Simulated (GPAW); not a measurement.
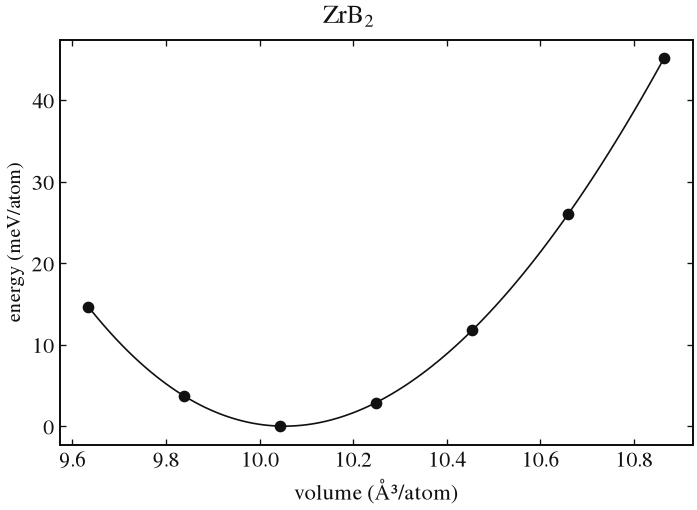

The figure shows the energy against volume for ZrB₂, space group P6/mmm (No. 191).

Cell as given: a = 3.170 Å, b = 3.170 Å, c = 3.533 Å, α = 90.00°, β = 90.00°, γ = 120.00°; 3 atoms.

Method: PAW DFT in plane waves, on a grid or in atomic orbitals, no spin polarisation; energies at scaled volumes of the given cell, shape and fractions fixed, counted from the fit's minimum, third-order Birch-Murnaghan fit (GPAW 26.7.0). Level: PBEsol.

k mesh 8×8×6; occupations Fermi–Dirac; smearing width 0.05 eV; potentials PAW data sets made by gpaw setup for the functional; wave cutoff 800 eV; program settings basis pw.

### What equilibrium volume and bulk modulus follow from the curve?

A third-order Birch–Murnaghan fit gives V0 = 10.05 Å³/atom, B0 = 251 GPa and B′ = 3.9.

Caveats: shape and atomic fractions are frozen while scaling, which makes layered, chain and framework solids too stiff.

The PBEsol equation of state behind this (3 atoms in its input) needed 2.6 min of wall time on one thread of Arm Neoverse V2. The host was shared, so the time is rough.
